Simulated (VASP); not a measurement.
# SiO₂: density of states

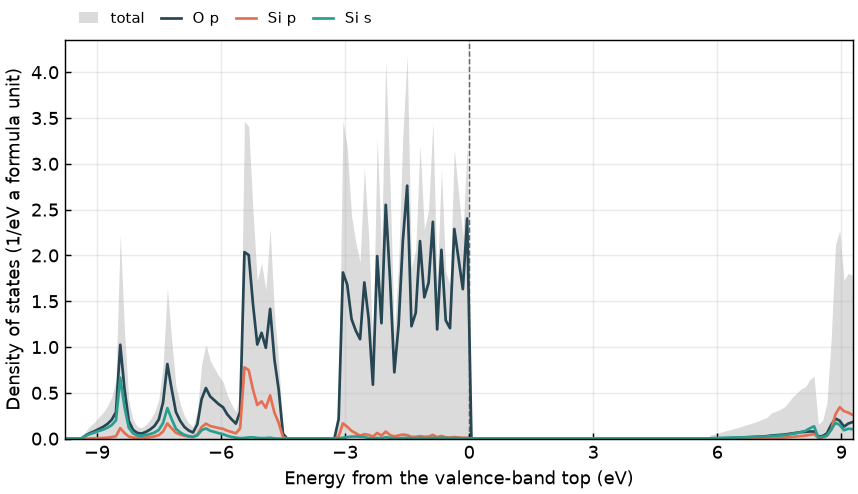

SiO₂, trigonal, space group P3₁21 (No. 152), with a = 5.022 Å and c = 5.515 Å. A PBE calculation by VASP (a plane-wave cutoff of 520 eV and 11 × 11 × 9 k-points). The cell was relaxed with PBE. Zero is the top of the valence band.

On the mesh of the run the filled and the empty states are 5.68 eV apart. From about −3.2 eV up to zero the filled states follow one another without a break and hold 8 electrons a formula unit; taken together they are mostly O p (about 65 %). The next group, from −9.3 to −4.5 eV, holds 4 electrons: mostly O p (about 55 %), then Si p (15 %). The run's other 4 electrons a formula unit lie deeper. Gaps from PBE tend to fall short of measured ones. Shares are parts of the total, and like the curves by orbital they count only what lies inside spheres round the atoms.

Cost of the run (VASP, SCF and DOS, PBE, SiO2, 9 atoms, k-mesh 11×11×9, cutoff 520 eV): 3.5 min of wall time on 2 MPI ranks of AMD EPYC 9R45 (Zen 5), shared host.
